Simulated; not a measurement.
**The substitutional impurity Nb_Al in AlN (F-43m) at charge −1**

Aim: the structure, spin and electronic states of Nb_Al in AlN (F-43m) with charge −1. The model is a cell of 54 host atoms with 1 Al taken out and 1 Nb put in.

Method: plane-wave PAW DFT, r2SCAN; relaxation and single points of a defect supercell at fixed charge in a uniform background.

## (1) Starting point

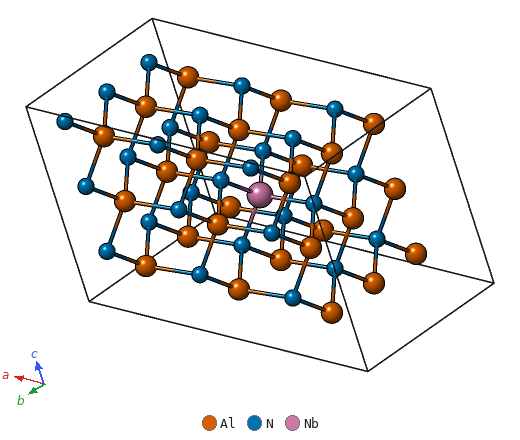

The starting structure, seen from a free direction (aluminium orange, nitrogen blue, niobium pink).

The cell holds 54 atoms: 26 Al, 27 N and 1 Nb. Cell: a = 9.269 Å, b = 9.269 Å, c = 9.269 Å, α = 60.0°, β = 60.0°, γ = 60.0°. It derives from AlN (space group F-43m). Nearest the centre at fractional (0.333, 0.667, 0.667): Nb35 at 0.00 Å, N34 at 1.89 Å, N30 at 1.89 Å, N18 at 1.89 Å, N36 at 1.89 Å, Al23 at 3.09 Å, Al31 at 3.09 Å, Al5 at 3.09 Å. The cell carries charge −1.

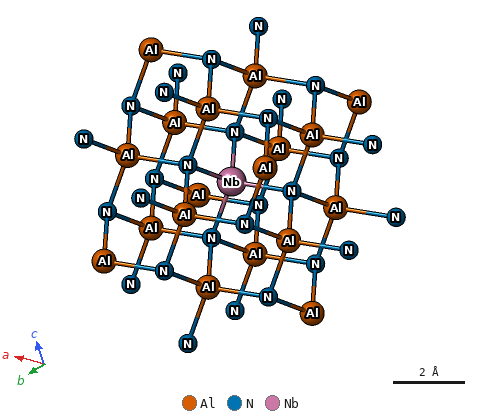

The atoms within 5 Å of the centre.

As a file:

```xyz
54
Lattice="0.0000 6.5542 6.5542 6.5542 0.0000 6.5542 6.5542 6.5542 0.0000" Properties=species:S:1:pos:R:3 pbc="T T T"
Al    0.0000    0.0000    0.0000
N     1.0924    1.0924    1.0924
Al    2.1847    2.1847    0.0000
N     3.2771    3.2771    1.0924
Al    4.3695    4.3695    0.0000
N     5.4618    5.4618    1.0924
Al    2.1847    0.0000    2.1847
N     3.2771    1.0924    3.2771
Al    4.3695    2.1847    2.1847
N     5.4618    3.2771    3.2771
Al    6.5542    4.3695    2.1847
N     7.6466    5.4618    3.2771
Al    4.3695    0.0000    4.3695
N     5.4618    1.0924    5.4618
Al    6.5542    2.1847    4.3695
N     7.6466    3.2771    5.4618
Al    8.7389    4.3695    4.3695
N     9.8313    5.4618    5.4618
Al    0.0000    2.1847    2.1847
N     1.0924    3.2771    3.2771
Al    2.1847    4.3695    2.1847
N     3.2771    5.4618    3.2771
Al    4.3695    6.5542    2.1847
N     5.4618    7.6466    3.2771
Al    2.1847    2.1847    4.3695
N     3.2771    3.2771    5.4618
Al    4.3695    4.3695    4.3695
N     5.4618    5.4618    5.4618
Al    6.5542    6.5542    4.3695
N     7.6466    7.6466    5.4618
Al    4.3695    2.1847    6.5542
N     5.4618    3.2771    7.6466
Al    6.5542    4.3695    6.5542
N     7.6466    5.4618    7.6466
Nb    8.7389    6.5542    6.5542
N     9.8313    7.6466    7.6466
Al    0.0000    4.3695    4.3695
N     1.0924    5.4618    5.4618
Al    2.1847    6.5542    4.3695
N     3.2771    7.6466    5.4618
Al    4.3695    8.7389    4.3695
N     5.4618    9.8313    5.4618
Al    2.1847    4.3695    6.5542
N     3.2771    5.4618    7.6466
Al    4.3695    6.5542    6.5542
N     5.4618    7.6466    7.6466
Al    6.5542    8.7389    6.5542
N     7.6466    9.8313    7.6466
Al    4.3695    4.3695    8.7389
N     5.4618    5.4618    9.8313
Al    6.5542    6.5542    8.7389
N     7.6466    7.6466    9.8313
Al    8.7389    8.7389    8.7389
N     9.8313    9.8313    9.8313
```

Known beforehand: the electronic dielectric constant, 4.64, and the static one, 8.51, computed on the host (DFPT, PBEsol, on the r2SCAN cell), and a cell off the functional's own equilibrium shifts the ionic part.

The cell's shortest repeat is 9.3 Å.

The total moment is held at 3 μB.

## (2) Geometry, r2SCAN

Random displacements of about 0.05 Å break the site symmetry at the start, so that the relaxation can reach a distorted minimum if there is one. Forces are taken at one point at (¼, ¼, ¼). The cell holds 1 electron more than the neutral one, with a uniform background that keeps it neutral on the whole. The moment is locked at 3 μB to get this spin state; other moments, where tried, are runs of their own.

qm1_M3.relax/input.yaml

```yaml
crystal:
  lattice:
    - [0.0, 6.55418986, 6.55418986]
    - [6.55418986, 0.0, 6.55418986]
    - [6.55418986, 6.55418986, 0.0]
  atoms:
    - { symbol: Al, position: [0.0, 0.0, 0.0] }
    - { symbol: "N", position: [0.08333333, 0.08333333, 0.08333333] }
    - { symbol: Al, position: [0.0, 0.0, 0.33333333] }
    - { symbol: "N", position: [0.08333333, 0.08333333, 0.41666667] }
    - { symbol: Al, position: [0.0, 0.0, 0.66666667] }
    - { symbol: "N", position: [0.08333333, 0.08333333, 0.75] }
    - { symbol: Al, position: [0.0, 0.33333333, 0.0] }
    - { symbol: "N", position: [0.08333333, 0.41666667, 0.08333333] }
    - { symbol: Al, position: [0.0, 0.33333333, 0.33333333] }
    - { symbol: "N", position: [0.08333333, 0.41666667, 0.41666667] }
    - { symbol: Al, position: [0.0, 0.33333333, 0.66666667] }
    - { symbol: "N", position: [0.08333333, 0.41666667, 0.75] }
    - { symbol: Al, position: [0.0, 0.66666667, 0.0] }
    - { symbol: "N", position: [0.08333333, 0.75, 0.08333333] }
    - { symbol: Al, position: [0.0, 0.66666667, 0.33333333] }
    - { symbol: "N", position: [0.08333333, 0.75, 0.41666667] }
    - { symbol: Al, position: [0.0, 0.66666667, 0.66666667] }
    - { symbol: "N", position: [0.08333333, 0.75, 0.75] }
    - { symbol: Al, position: [0.33333333, 0.0, 0.0] }
    - { symbol: "N", position: [0.41666667, 0.08333333, 0.08333333] }
    - { symbol: Al, position: [0.33333333, 0.0, 0.33333333] }
    - { symbol: "N", position: [0.41666667, 0.08333333, 0.41666667] }
    - { symbol: Al, position: [0.33333333, 0.0, 0.66666667] }
    - { symbol: "N", position: [0.41666667, 0.08333333, 0.75] }
    - { symbol: Al, position: [0.33333333, 0.33333333, 0.0] }
    - { symbol: "N", position: [0.41666667, 0.41666667, 0.08333333] }
    - { symbol: Al, position: [0.33333333, 0.33333333, 0.33333333] }
    - { symbol: "N", position: [0.41666667, 0.41666667, 0.41666667] }
    - { symbol: Al, position: [0.33333333, 0.33333333, 0.66666667] }
    - { symbol: "N", position: [0.41666667, 0.41666667, 0.75] }
    - { symbol: Al, position: [0.33333333, 0.66666667, 0.0] }
    - { symbol: "N", position: [0.41666667, 0.75, 0.08333333] }
    - { symbol: Al, position: [0.33333333, 0.66666667, 0.33333333] }
    - { symbol: "N", position: [0.41666667, 0.75, 0.41666667] }
    - { symbol: Nb, position: [0.33333333, 0.66666667, 0.66666667], spin: 3.0 }
    - { symbol: "N", position: [0.41666667, 0.75, 0.75] }
    - { symbol: Al, position: [0.66666667, 0.0, 0.0] }
    - { symbol: "N", position: [0.75, 0.08333333, 0.08333333] }
    - { symbol: Al, position: [0.66666667, 0.0, 0.33333333] }
    - { symbol: "N", position: [0.75, 0.08333333, 0.41666667] }
    - { symbol: Al, position: [0.66666667, 0.0, 0.66666667] }
    - { symbol: "N", position: [0.75, 0.08333333, 0.75] }
    - { symbol: Al, position: [0.66666667, 0.33333333, 0.0] }
    - { symbol: "N", position: [0.75, 0.41666667, 0.08333333] }
    - { symbol: Al, position: [0.66666667, 0.33333333, 0.33333333] }
    - { symbol: "N", position: [0.75, 0.41666667, 0.41666667] }
    - { symbol: Al, position: [0.66666667, 0.33333333, 0.66666667] }
    - { symbol: "N", position: [0.75, 0.41666667, 0.75] }
    - { symbol: Al, position: [0.66666667, 0.66666667, 0.0] }
    - { symbol: "N", position: [0.75, 0.75, 0.08333333] }
    - { symbol: Al, position: [0.66666667, 0.66666667, 0.33333333] }
    - { symbol: "N", position: [0.75, 0.75, 0.41666667] }
    - { symbol: Al, position: [0.66666667, 0.66666667, 0.66666667] }
    - { symbol: "N", position: [0.75, 0.75, 0.75] }
  host:
    repeats: [3, 3, 3]
    atoms:
      - { symbol: Al, position: [0.0, 0.0, 0.0] }
      - { symbol: "N", position: [0.25, 0.25, 0.25] }
total_charge: -1
basis:
  ecutwfc: 500
  xc_grid: 2
hamiltonian:
  xc: r2scan
  pseudopotentials: { kind: paw, paw: { folder: soft_1 } }
kpoints:
  mp_grid: { grid: [1, 1, 1], shift: [0.25, 0.25, 0.25] }
magnetization:
  spin_polarized: true
  initial_magnetization: 3
  spin_locking: { lock_magnetization: hard }
scf:
  occupations: { method: fixed }
  max_iter: 80
output:
  forces: true
  charged_corrections:
    epsilon: 4.64
    static_epsilon: 8.51
    defect_position: [0.333333, 0.666667, 0.666667]
relax:
  f_tol: 0.02
  max_steps: 80
  random_displacement: { amplitude: 0.05, seed: 3540 }
checkpoint:
  write: "../qm1_M3.relax.run"
  compress: false
  write_wavefunctions: true
  write_every: 100000
```

Run with:

```console
> dft run input.yaml --threads 4 --pin off --max-ram 7536MiB --backend cpu --events-out ev --progress --plain --runs-dir out
```

Numbers of over 12 decimals in the logs are rounded to 6 here.

What it wrote:

```text
[... repeated set-up lines and file paths are left out, and long positions are rounded to six places ...]
Warning: This run holds its total moment fixed (magnetization.spin_locking.lock_magnetization: hard) and mixes its density by anderson or broyden (scf.mixing.algorithm, typed or taken by auto). [...]
Engine: dft, aarch64-unknown-linux-gnu
Pseudopotentials: kind: paw
Pseudopotential: Al, paw, valence charge 3, recommended cutoff 500 eV (meta_gga), soft_1/Al.paw
Pseudopotential: N, paw, valence charge 5, recommended cutoff 500 eV (meta_gga), soft_1/N.paw
Pseudopotential: Nb, paw, valence charge 13, recommended cutoff 500 eV (meta_gga), soft_1/Nb.paw
Functional definition: r2SCAN
  parameter k0 = 0.174
  parameter k1 = 0.065
  parameter a1 = 4.9479
  exchange = r2scan_x(k0 = k0, k1 = k1, a1 = a1)
  correlation = r2scan_c
Crystal: 54 atoms, lattice volume = 563.102 Å³
Basis set: ecut = 500 eV, 14331 PW (Γ), exchange–correlation on 144×144×144 points (8 copies of the dense FFT grid, shifted against one another)
Bands: 169, of which v1, the nominal top of the filled ones, is band 114 counted from 1 (113 counted from 0)
Symmetry: 1 space group operations
k-points: 1
Non-local potential: Al, projectors of the file, l = 0: 2, l = 1: 2, l = 2: 1
Non-local potential: N, projectors of the file, l = 0: 2, l = 1: 2, l = 2: 1
Non-local potential: Nb, projectors of the file, l = 0: 3, l = 1: 2, l = 2: 2, l = 3: 1
PAW form: soft (Blöchl's): semilocal exchange-correlation on the pseudo side does not see the compensation charge
PAW frozen core: Al, regenerated for the run's functional (the file was generated under x = pbe(κ = 0.804, μ = 0.219515), c = pbe(β = 0.066725))
PAW frozen core: N, regenerated for the run's functional (the file was generated under x = pbe(κ = 0.804, μ = 0.219515), c = pbe(β = 0.066725))
PAW frozen core: Nb, regenerated for the run's functional (the file was generated under x = pbe(κ = 0.804, μ = 0.219515), c = pbe(β = 0.066725))
PAW one-centre angular grid: Al, 302 points (default); XC on 160 Gauss nodes
PAW one-centre angular grid: N, 302 points (default); XC on 160 Gauss nodes
PAW one-centre angular grid: Nb, 590 points (default); XC on 160 Gauss nodes
Initial density: superposition of atomic densities (chi_scale 0.1, normalization cell, long waves kept (reshape's long-wave potential 0.20 eV rms))
Starting moments: Σ|m| = 3 μB on 1 of 54 sites
Initial wavefunctions: pseudopotential atomic-orbital guess
Functional: x = r2scan, c = r2scan; τ floored in thin density (d = 2e-4 eV/Å³)
SCF iter   1: F=—  HF=-29095.607512 eV  |F-HF|=—  |Δ(HF+E_count)|=         —  Δρ=6.73e-2 (↑6.59e-2 ↓6.73e-2)  dr2=1.23e2  dr2_τ=3.71e0  dr2_m=1.05e0  M=3.000 μB ∫|m|=3.099 μB  β_m=1.20  ethr=3.10e-3  ⟨swp⟩=4.0  Hψ=1099  notcnv=0  defer=102
preconditioner: auto → Resta (q_TF=auto, 2.345 Å⁻¹)  ε∞=3.4  [insulator: Δε(μ)=0.266 eV  Ē_g=14.925 eV  n_scr=112 (ndim 8)  ℏωp=23.2 eV  f_vac=0.000  ε∞_Penn≈3.4]
spin=Collinear: Resta preconditioning applied to the charge; magnetization (m = ρ↑ − ρ↓) channel mixes plain (no charge-response kernel on spin).
SCF iter   2: F=—  HF=-29073.711921 eV  |F-HF|=—  |Δ(HF+E_count)|=    2.19e1  Δρ=3.48e-2 (↑3.44e-2 ↓3.48e-2)  dr2=3.47e1  dr2_τ=2.73e-1  dr2_m=1.70e-2  M=3.000 μB ∫|m|=3.132 μB  β_m=1.20  ethr=3.10e-3  ⟨swp⟩=3.0  Hψ=597  notcnv=0  defer=105  κ⁻¹=1.0e0(r=1)
SCF iter   3: F=—  HF=-29070.044510 eV  |F-HF|=—  |Δ(HF+E_count)|=    3.67e0  Δρ=1.80e-2 (↑1.80e-2 ↓1.74e-2)  dr2=4.37e0  dr2_τ=5.31e-2  dr2_m=5.41e-2  M=3.000 μB ∫|m|=3.161 μB  β_m=1.20  ethr=3.10e-3  ⟨swp⟩=3.0  Hψ=477  notcnv=0  defer=103  κ⁻¹=7.7e-2(r=2)
SCF iter   4: F=—  HF=-29070.514556 eV  |F-HF|=—  |Δ(HF+E_count)|=   4.70e-1  Δρ=1.25e-2 (↑1.24e-2 ↓1.25e-2)  dr2=1.92e0  dr2_τ=2.63e-2  dr2_m=2.74e-3  M=3.000 μB ∫|m|=3.190 μB  β_m=1.20  ethr=1.93e-3  ⟨swp⟩=2.0  Hψ=366  notcnv=0  defer=104  κ⁻¹=8.3e-3(r=3)
SCF iter   5: F=—  HF=-29070.728044 eV  |F-HF|=—  |Δ(HF+E_count)|=   2.13e-1  Δρ=5.76e-3 (↑5.76e-3 ↓3.42e-3)  dr2=7.36e-1  dr2_τ=1.07e-2  dr2_m=2.71e-2  M=3.000 μB ∫|m|=3.227 μB  β_m=1.20  ethr=8.46e-4  ⟨swp⟩=3.0  Hψ=416  notcnv=0  defer=106  κ⁻¹=1.8e-3(r=4)
SCF iter   6: F=—  HF=-29070.718549 eV  |F-HF|=—  |Δ(HF+E_count)|=   9.50e-3  Δρ=3.79e-3 (↑3.79e-3 ↓3.05e-3)  dr2=3.15e-1  dr2_τ=2.78e-3  dr2_m=4.98e-3  M=3.000 μB ∫|m|=3.197 μB  β_m=1.20  ethr=3.24e-4  ⟨swp⟩=2.0  Hψ=362  notcnv=0  defer=106  κ⁻¹=7.3e-4(r=5)
SCF iter   7: F=—  HF=-29070.722332 eV  |F-HF|=—  |Δ(HF+E_count)|=   3.78e-3  Δρ=7.53e-4 (↑7.53e-4 ↓6.82e-4)  dr2=6.45e-3  dr2_τ=1.70e-4  dr2_m=2.30e-4  M=3.000 μB ∫|m|=3.177 μB  β_m=1.20  ethr=1.39e-4  ⟨swp⟩=3.0  Hψ=410  notcnv=0  defer=107  κ⁻¹=4.0e-5(r=6)
SCF iter   8: F=—  HF=-29070.724385 eV  |F-HF|=—  |Δ(HF+E_count)|=   2.05e-3  Δρ=5.62e-4 (↑5.62e-4 ↓4.90e-4)  dr2=3.83e-3  dr2_τ=6.53e-5  dr2_m=1.05e-4  M=3.000 μB ∫|m|=3.174 μB  β_m=1.20  ethr=2.84e-6  ⟨swp⟩=2.0  Hψ=542  notcnv=0  defer=107  κ⁻¹=1.5e-5(r=7)
SCF iter   9: F=—  HF=-29070.725287 eV  |F-HF|=—  |Δ(HF+E_count)|=   9.02e-4  Δρ=2.29e-4 (↑2.29e-4 ↓2.22e-4)  dr2=7.22e-4  dr2_τ=1.03e-5  dr2_m=5.60e-6  M=3.000 μB ∫|m|=3.171 μB  β_m=1.20  ethr=1.69e-6  ⟨swp⟩=2.0  Hψ=472  notcnv=0  defer=107  κ⁻¹=4.5e-6(r=8)
[...]
relax step   8: F+E_penalty+E_count = -29073.61983270 eV  Δ(F+E_penalty+E_count) = -1.113e-3 eV  max|allowed force component| = 2.127e-2 eV/Å  Δτ_max = 0.0075 Å  (8 SCF iters, accepted)
[...]
relax step   9: F+E_penalty+E_count = -29073.61994901 eV  Δ(F+E_penalty+E_count) = -1.163e-4 eV  max|allowed force component| = 5.219e-3 eV/Å  Δτ_max = 0.0014 Å  (6 SCF iters, accepted)
NSCF: frozen V_eff on 1 k-points
the band table was solved once a step of the walk had ended and its energy, with any forces and stress, was formed, with the checks that follow a solve (1876 applications of the Hamiltonian). They found nothing against the state; [...]
iter 1 solved again at ethr=3.16e-11 eV; its pass at ethr=3.10e-3 eV (dr2=7.17e-8 eV) is discarded
SCF iter   1: F=—  HF=-29073.619949 eV  |F-HF|=—  |Δ(HF+E_count)|=         —  Δρ=2.14e-6 (↑2.14e-6 ↓1.95e-6)  dr2=7.17e-8  dr2_τ=1.06e-9  dr2_m=1.76e-9  M=3.000 μB ∫|m|=3.157 μB  β_m=1.20  ethr=3.16e-11  ⟨swp⟩=1.0  Hψ=944  notcnv=0
SCF iter   2: F=-29073.619949 eV  HF=-29073.619949 eV  |F-HF|=1.49e-8  |Δ(HF+E_count)|=   1.70e-8  Δρ=1.69e-6 (↑1.69e-6 ↓1.48e-6)  dr2=4.69e-8  dr2_τ=3.83e-10  dr2_m=2.49e-10  M=3.000 μB ∫|m|=3.157 μB  ethr=3.16e-11  ⟨swp⟩=3.0  Hψ=692  notcnv=0
SCF 10 converged in 2 iterations: F = -29073.619949 eV  dr2 = 4.69e-8
NSCF: frozen V_eff on 1 k-points
the band table was solved once a step of the walk had ended and its energy, with any forces and stress, was formed, with the checks that follow a solve (1324 applications of the Hamiltonian). They found nothing against the state; [...]
SCF converged after 2 iterations
Stability not checked: this state was not tested for a lower state beside it, because the mixer in use, unlike msr1, does not test its closes by its own steps (another_mixer; see scf.mixing.algorithm and scf.lower_state_search)
Magnetization: 3.0000 μB (115.0000 up, 112.0000 down)
Absolute magnetization: 3.1613 μB (∫|ρ↑−ρ↓|, with the PAW one-centre terms)
Spin contamination: 0.0123 ħ² per cell (⟨S²⟩ above its minimum at these occupations)
Per-site moments (μB) at R_I (Å): [(0.000410943, 0.779357), (0.00112142, 0.777887), (0.0015551, 0.769139), [... 51 left out ...]
Free energy (F): -29073.619949 eV
Harris-Foulkes:  -29073.619949 eV  (|F-HF|=1.49e-8)
Internal energy: -29073.619949 eV  (E = F + TS)
E sigma→0 (E₀):  -29073.619949 eV
Fermi energy:    10.587456 (↑ 10.587456, ↓ 7.088685) eV
--- Per-component energies (eV) ---
  E_band       = 201.892969
  E_kinetic    = 4645.804898
  E_local      = -6906.362416  (includes V_loc(G=0)·N_el)
  E_nonlocal   = 1268.019826
  E_hartree    = 2594.060248
  E_xc         = -2737.010965
  E_vxc        = -3391.032014  (∫ρ·V_xc dr)
  E_paw        = -18963.460132  (= ΣΔE_a)
  E_vpaw       = -785.961388  (= ΣTr[D̂ρ^β])
  E_aug_tail   = -0.000154  (compensation charges beyond the density's cutoff)
  E_vtau       = 183.302998  (kinetic-family band-sum trace: ∫τ·v_τ [+ j·A + Jᵃ·Aᵃ] dr)
  E_ewald      = -8972.117764
  E_core_change = -2.553490  (= ΣΔE_core)
  E_smearing   = -0.000000  (= −TS)
  E_closure    = 0.000000  (closes the sum)
  E_deformation_potential = -17.590299  (in the stress; not in F)
  Σ components = -29073.619949   (vs F -29073.619949, Δ=0.00e0)
--- Forces (eV/Å), atoms counted from 1 ---
  atom   1  Al    -0.00097415    -0.00028996     0.00167383
  atom   2  N     -0.00244605    -0.00020114    -0.00064889
  [... 2 atoms left out ...]
  atom   5  Al    -0.00190288     0.00141732    -0.00122779
  [... 7 atoms left out ...]
  atom  13  Al    -0.00321722    -0.00198343     0.00046537
  [... 4 atoms left out ...]
  atom  18  N      0.00017168     0.00095912    -0.00237422
  [... 4 atoms left out ...]
  atom  23  Al     0.00167167     0.00090664     0.00077830
  [... 6 atoms left out ...]
  atom  30  N     -0.00108984     0.00074216    -0.00098073
  atom  31  Al    -0.00081260     0.00036874     0.00086401
  [... 2 atoms left out ...]
  atom  34  N     -0.00149051     0.00072181     0.00076760
  atom  35  Nb     0.00218076     0.00504343     0.00192515
  atom  36  N     -0.00180931     0.00087205    -0.00179120
  [... 16 atoms left out ...]
  atom  53  Al     0.00005039    -0.00021158    -0.00064753
  [... 1 atom left out ...]
  max |Σ_I F_I| component: 1.48e-2 eV/Å
--- Charged-cell corrections in eV (Makov–Payne, q = -1.000 e, ε = 8.510) ---
  F (periodic)     = -29073.619949  (uncorrected; the corrections below are reported, never added to it)
  E_corr1          = +0.295917  (monopole, q²α_M/2εL)
  F Makov-Payne    = -29073.324032  (F + E_corr1; no measured alignment; for a localised charge, not one spread in a band: unchecked)
  no potential alignment in this run, which stands beside a crystal: run the host's input off dft write-host-input, and read the two finished runs by dft place-levels (neither reads a slab, a wire or a sheet, whose cell leaves a vacuum)
--- Band table (eV) ---
  k-point 0 ↑: bands = ["-46.6181", "-22.3730", "-22.3729", "-22.2168", [... 161 left out ...] "18.4532", "18.5225", "18.5226", "18.8791"]
  k-point 0 ↓: bands = ["-45.4241", "-21.2469", "-21.2468", "-20.2819", [... 161 left out ...] "18.6101", "18.6102", "18.6760", "18.9830"]
--- Relaxed structure (9 steps of the walk, 8 accepted, 0 SCFs on fresh bases) ---
  F+E_penalty+E_count = -29073.61994901 eV   max|allowed force component| = 5.219e-3 eV/Å
  atoms:
    - { symbol: Al, position: [4.224405717498164e-6, 0.000296, 0.000691] }
    - { symbol: N, position: [0.082892, 0.084255, 0.084630] }
    [... 2 atoms left out ...]
    - { symbol: Al, position: [-0.004480, 0.005191, 0.669310] }
    [... 7 atoms left out ...]
    - { symbol: Al, position: [-0.004479, 0.668943, 0.005544] }
    [... 4 atoms left out ...]
    - { symbol: N, position: [0.054586, 0.763342, 0.763677] }
    [... 4 atoms left out ...]
    - { symbol: Al, position: [0.334016, -0.001247, 0.668600] }
    [... 6 atoms left out ...]
    - { symbol: N, position: [0.429115, 0.388801, 0.763688] }
    - { symbol: Al, position: [0.334011, 0.668234, -0.000877] }
    [... 2 atoms left out ...]
    - { symbol: N, position: [0.429121, 0.763344, 0.389116] }
    - { symbol: Nb, position: [0.320785, 0.655007, 0.655318] }
    - { symbol: N, position: [0.421859, 0.756091, 0.756446] }
    [... 16 atoms left out ...]
    - { symbol: Al, position: [0.664538, 0.668235, 0.668601] }
    [... 1 atom left out ...]
```

Run time: 3 min. Hardware: 4 threads of Arm Neoverse V1, shared host; peak memory 1.9 GiB.

[end of part 1 of 2]

[Logs are printed without paths, hosts, clocks, repeated set-up lines and the standing remarks that a program may print on its own settings, such as how far it seeks lower states.]

[Hosts, paths, dates, database ids (printed as entryN), source tags and the programs' standing remarks are cut or masked in the printed files.]

[A defect's name tells the site on which it was built; relaxed atoms can leave that site.]

[For some hosts the program warned that the k-mesh of the response run may be too coarse for force constants and the static dielectric constant; such warnings are not shown here.]
